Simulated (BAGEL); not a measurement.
**HF/3-21G (density fitting with cc-pvqz-jkfit) run of C3H6Cl2 (2,2-dichloropropane)**

What is the energy change on altering one bond length of C3H6Cl2 (2,2-dichloropropane) at HF/3-21G (density fitting with cc-pvqz-jkfit)? 

The results are computed with BAGEL 1.2.2.

**Measured values to compare with.**

NIST CCCBDB quotes, for the gas: dipole moment 2.27 D.

How close the calculation comes is told below.

### Step 1. The molecule

C3H6Cl2 has 11 atoms, charge 0, and is taken as a singlet. As SMILES, `CC(C)(Cl)Cl`. Geometry: relaxed at PBE0-D4/def2-TZVP.

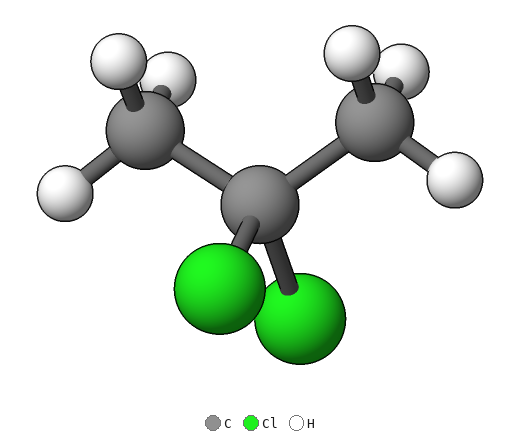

The structure, seen from a chosen angle (carbon grey, chlorine green, hydrogen white).

### Step 2. The energy at HF/3-21G (density fitting with cc-pvqz-jkfit)

hf.json

```json
{ "bagel": [

{
  "title": "molecule",
  "basis": "3-21g",
  "df_basis": "cc-pvqz-jkfit",
  "angstrom": "true",
  "geometry": [
    { "atom": "C", "xyz": [      -1.204520,      -0.035950,       0.484710 ] },
    { "atom": "C", "xyz": [      -0.059920,       0.246140,      -0.458770 ] },
    { "atom": "C", "xyz": [       1.273910,      -0.249140,       0.046600 ] },
    { "atom": "Cl", "xyz": [      -0.405940,      -0.536490,      -2.035410 ] },
    { "atom": "Cl", "xyz": [       0.045520,       2.017200,      -0.724120 ] },
    { "atom": "H", "xyz": [      -1.013840,       0.450450,       1.443220 ] },
    { "atom": "H", "xyz": [      -1.290230,      -1.113030,       0.640430 ] },
    { "atom": "H", "xyz": [      -2.141880,       0.339210,       0.076780 ] },
    { "atom": "H", "xyz": [       1.504280,       0.233890,       0.998070 ] },
    { "atom": "H", "xyz": [       2.064790,      -0.022680,      -0.666860 ] },
    { "atom": "H", "xyz": [       1.227840,      -1.329620,       0.195360 ] }
  ]
},

{
  "title": "hf"
},

{
  "title": "print",
  "file": "orbitals.molden",
  "orbitals": "true"
}

]}
```

Launch:

```sh
$ BAGEL_NUM_THREADS=1 BAGEL hf.json > hf.out
```

The program printed:

```text
* using 1 threads per process

  ===============================================================
  ===============================================================

  *** Geometry ***

  { "atom" : "C", "xyz" : [     -2.276213,     -0.067936,      0.915969 ] },
  { "atom" : "C", "xyz" : [     -0.113232,      0.465137,     -0.866950 ] },
  { "atom" : "C", "xyz" : [      2.407341,     -0.470806,      0.088061 ] },
  { "atom" : "Cl", "xyz" : [     -0.767115,     -1.013819,     -3.846367 ] },
  { "atom" : "Cl", "xyz" : [      0.086020,      3.811956,     -1.368388 ] },
  { "atom" : "H", "xyz" : [     -1.915880,      0.851227,      2.727291 ] },
  { "atom" : "H", "xyz" : [     -2.438181,     -2.103322,      1.210237 ] },
  { "atom" : "H", "xyz" : [     -4.047567,      0.641014,      0.145093 ] },
  { "atom" : "H", "xyz" : [      2.842677,      0.441988,      1.886079 ] },
  { "atom" : "H", "xyz" : [      3.901888,     -0.042859,     -1.260183 ] },
  { "atom" : "H", "xyz" : [      2.320281,     -2.512618,      0.369177 ] },

  Number of auxiliary basis functions:      920

  Since a DF basis is specified, we compute 2- and 3-index integrals:
    o Being stored without compression. Storage requirement is 0.031 GB

  Number of basis functions:       65
  Number of electrons      :       58

    * METHOD: MOLECULE                             1.55

  *** RHF ***

  === Nuclear Repulsion ===
   296.6812934908

      * DIIS with orbital gradients will be used.

  === RHF iteration (3-21g) ===
      0      -1030.93798291          0.01521117           0.19
      1      -1031.02663997          0.00699589           0.18
      2      -1031.04322903          0.00133891           0.18
      3      -1031.04440832          0.00036997           0.18
      4      -1031.04448020          0.00007233           0.18
      5      -1031.04448589          0.00001376           0.18
      6      -1031.04448615          0.00000480           0.18
      7      -1031.04448617          0.00000150           0.18
      8      -1031.04448618          0.00000036           0.18
      9      -1031.04448618          0.00000012           0.18
     10      -1031.04448618          0.00000003           0.18
     11      -1031.04448618          0.00000001           0.18
     12      -1031.04448618          0.00000000           0.18
    * SCF iteration converged.

    * Permanent dipole moment:
           (   -0.136182,     0.559553,    -1.042690) a.u.

    * METHOD: HF                                   2.69

    * METHOD: PRINT                                0.02

  ===============================================================
```

Run time: 4.5 s. Hardware: 1 thread of Intel Xeon Platinum 8259CL at 2.50GHz (Skylake/Cascade Lake), shared host; peak memory 0.17 GiB.

### Step 3. The distorted shape

input.json

```json
{ "bagel": [

{
  "title": "molecule",
  "basis": "3-21g",
  "df_basis": "cc-pvqz-jkfit",
  "angstrom": true,
  "geometry": [
    { "atom": "C", "xyz": [   -0.735852,   -0.223525,    0.688670 ] },
    { "atom": "C", "xyz": [    0.408748,    0.058565,   -0.254810 ] },
    { "atom": "C", "xyz": [    1.742578,   -0.436715,    0.250560 ] },
    { "atom": "Cl", "xyz": [    0.062728,   -0.724065,   -1.831450 ] },
    { "atom": "Cl", "xyz": [    0.514188,    1.829625,   -0.520160 ] },
    { "atom": "H", "xyz": [   -0.545172,    0.262875,    1.647180 ] },
    { "atom": "H", "xyz": [   -0.821562,   -1.300605,    0.844390 ] },
    { "atom": "H", "xyz": [   -2.141880,    0.339210,    0.076780 ] },
    { "atom": "H", "xyz": [    1.972948,    0.046315,    1.202030 ] },
    { "atom": "H", "xyz": [    2.533458,   -0.210255,   -0.462900 ] },
    { "atom": "H", "xyz": [    1.696508,   -1.517195,    0.399320 ] }
  ]
},
{ "title": "hf" },
{ "title": "print", "file": "orbitals.molden", "orbitals": true }

]}
```

Launch:

```sh
$ BAGEL_NUM_THREADS=1 BAGEL input.json > input.out
```

The program printed:

```text
* using 1 threads per process

  ===============================================================
  ===============================================================

  *** Geometry ***

  { "atom" : "C", "xyz" : [     -1.390559,     -0.422401,      1.301398 ] },
  { "atom" : "C", "xyz" : [      0.772422,      0.110672,     -0.481521 ] },
  { "atom" : "C", "xyz" : [      3.292995,     -0.825272,      0.473490 ] },
  { "atom" : "Cl", "xyz" : [      0.118539,     -1.368285,     -3.460939 ] },
  { "atom" : "Cl", "xyz" : [      0.971674,      3.457490,     -0.982960 ] },
  { "atom" : "H", "xyz" : [     -1.030226,      0.496762,      3.112719 ] },
  { "atom" : "H", "xyz" : [     -1.552527,     -2.457787,      1.595666 ] },
  { "atom" : "H", "xyz" : [     -4.047567,      0.641014,      0.145093 ] },
  { "atom" : "H", "xyz" : [      3.728331,      0.087523,      2.271507 ] },
  { "atom" : "H", "xyz" : [      4.787542,     -0.397324,     -0.874754 ] },
  { "atom" : "H", "xyz" : [      3.205935,     -2.867083,      0.754605 ] },

  Number of auxiliary basis functions:      920

  Since a DF basis is specified, we compute 2- and 3-index integrals:
    o Being stored without compression. Storage requirement is 0.031 GB

  Number of basis functions:       65
  Number of electrons      :       58

    * METHOD: MOLECULE                             1.75

  *** RHF ***

  === Nuclear Repulsion ===
   294.7063737007

      * DIIS with orbital gradients will be used.

  === RHF iteration (3-21g) ===
      0      -1030.85164330          0.01473319           0.31
      1      -1030.93929205          0.00696496           0.29
      2      -1030.95597804          0.00141503           0.27
      3      -1030.95734320          0.00043351           0.27
      4      -1030.95744598          0.00010065           0.30
      5      -1030.95745642          0.00002380           0.25
      6      -1030.95745706          0.00000954           0.27
      7      -1030.95745713          0.00000289           0.25
      8      -1030.95745714          0.00000083           0.19
      9      -1030.95745714          0.00000033           0.22
     10      -1030.95745714          0.00000011           0.23
     11      -1030.95745714          0.00000004           0.25
     12      -1030.95745714          0.00000001           0.25
     13      -1030.95745714          0.00000000           0.24
    * SCF iteration converged.

    * Permanent dipole moment:
           (   -0.283715,     0.592697,    -1.056448) a.u.

    * METHOD: HF                                   4.14

    * METHOD: PRINT                                0.01

  ===============================================================
```

Run time: 6.3 s. Hardware: 1 thread of Intel Xeon Platinum 8259CL at 2.50GHz (Skylake/Cascade Lake), shared host; peak memory 0.17 GiB.

### Step 4. Summary of results

Level: HF/3-21G (density fitting with cc-pvqz-jkfit).

```
                                                         quantity           value
                                        first shape: total energy  -1031.04449 Eh
                                       first shape: dipole moment          3.03 D
                                         first shape: HOMO energy       -11.82 eV
                                         first shape: LUMO energy         4.45 eV
                                       first shape: HOMO–LUMO gap        16.28 eV
                                    distorted shape: total energy  -1030.95746 Eh
                                   distorted shape: dipole moment          3.16 D
                                     distorted shape: HOMO energy       -11.82 eV
                                     distorted shape: LUMO energy         3.47 eV
                                   distorted shape: HOMO–LUMO gap        15.29 eV
energy change with the C1–H8 bond stretched from 1.089 to 1.633 Å        2.368 eV
```

In words: With the C1–H8 bond stretched from 1.089 to 1.633 Å the energy rises by 2.37 eV (228 kJ/mol). The first shape isn't relaxed at this level, so the change isn't measured from a minimum. Experiment gives 2.27 D for the dipole moment (NIST CCCBDB), so the computed value is 0.76 D (33 %) too high.
